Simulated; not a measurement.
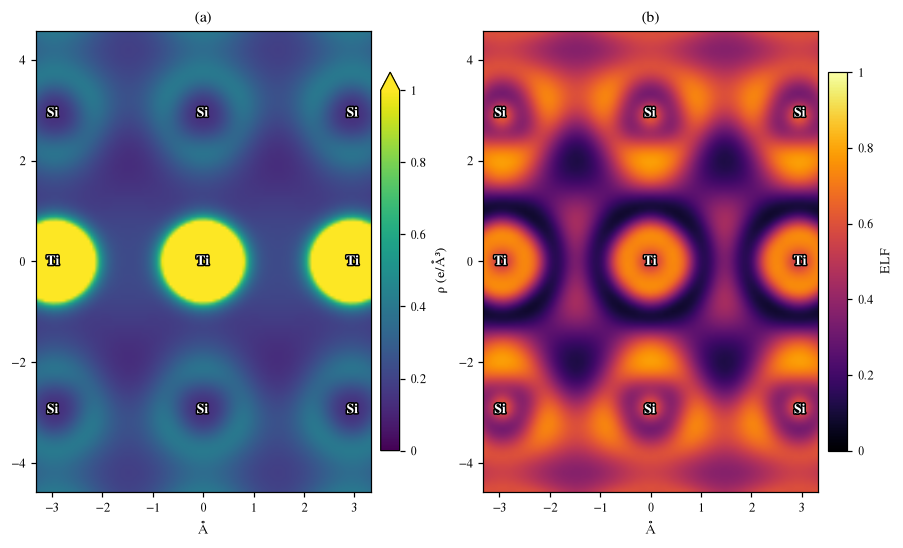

Figure 1: TiSi2. (a) valence pseudo-density; (b) ELF on the (010) plane of the conventional cell.

Space group Immm; a point of a scan over the structure, not its minimum; a structure from a database of computed crystals, not necessarily the ambient phase; changed on purpose from its base cell (shift of Si2 along [0 0 1], its symmetry partners moved alike: +0.150 A in the relaxed cell; volume per atom at fixed shape 14.3610); not relaxed (largest force 1.3 eV/Å); computed without spin polarisation; PAW files of the earlier set (soft_1).

Level of theory: DFT PBEsol, scalar-relativistic, plane waves, PAW.

In a PAW calculation such maps are meaningful between the atoms, not at the nuclei.

```cif
data_structure
_symmetry_space_group_name_H-M 'P 1'
_symmetry_Int_Tables_number 1
_cell_length_a 2.9727
_cell_length_b 3.4329
_cell_length_c 8.4436
_cell_angle_alpha 90.000
_cell_angle_beta 90.000
_cell_angle_gamma 90.000
_cell_volume 86.17
loop_
_atom_site_label
_atom_site_type_symbol
_atom_site_fract_x
_atom_site_fract_y
_atom_site_fract_z
_atom_site_occupancy
Ti1 Ti 0.00000 0.00000 0.00000 1
Ti2 Ti 0.50000 0.50000 0.50000 1
Si1 Si 0.00000 0.00000 0.34839 1
Si2 Si 0.50000 0.50000 0.84839 1
Si3 Si 0.00000 0.00000 0.65161 1
Si4 Si 0.50000 0.50000 0.15161 1
```

What do the fields say about this system?

- Atoms in the plane: Ti and Si.
- Ti–Si (2.94 Å): ρ at the midpoint is about 0.22 e/Å³; the ELF peaks at about 0.80 in the valence shell of Si, 1.0 Å from its nucleus, and is about 0.45 at the midpoint.
- Between the atoms the lowest density in this plane is 0.13 e/Å³.
- The features right at Ti lie inside the PAW spheres, where the map follows smoothed inner orbitals and isn't to be read closely.

Does the calculation give a band gap?

It is gapless in this calculation (a metal or semimetal).

The PBEsol single point behind this (3 atoms in its input) took 53 s (wall time) on 2 threads of Arm Neoverse N1, with a peak memory of 0.83 GiB. Command: `dft run input.yaml --threads 2 --pin off --max-ram 4096MiB --backend cpu --events-out ev --progress --plain --runs-dir out`. The host was shared with other jobs. The program was a development build.
